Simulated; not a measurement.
# Infrared lines of KI

KI in the cubic space group Pm3̄m, with a = 4.121 Å. Zone-centre modes computed with LDA from force constants that density-functional perturbation theory gave on 2 × 2 × 2 wavevectors, at the computed lattice constants. Each line is drawn with a width of 4 cm⁻¹, chosen for the plot; the lines are those of transverse modes, and the longitudinal ones of polar modes lie higher.

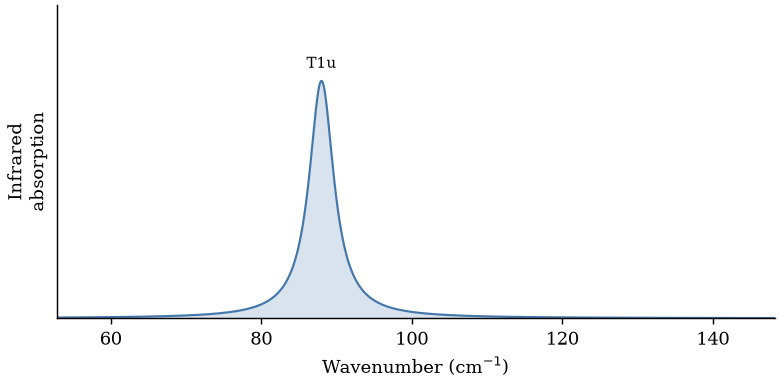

With two atoms in the primitive cell there are 3 optical modes. The two transverse ones lie at 88.0 cm⁻¹; the longitudinal one is lifted by its electric field.

KI normally takes another structure (Fm3̄m).

Cost of the run (DFPT phonons, LDA, KI, 2 atoms, k-mesh 6×6×6, cutoff 420 eV, q-mesh 2×2×2): 49 s of wall time on 2 threads of Intel Xeon Platinum 8175M at 2.50GHz (Skylake/Cascade Lake), shared host.
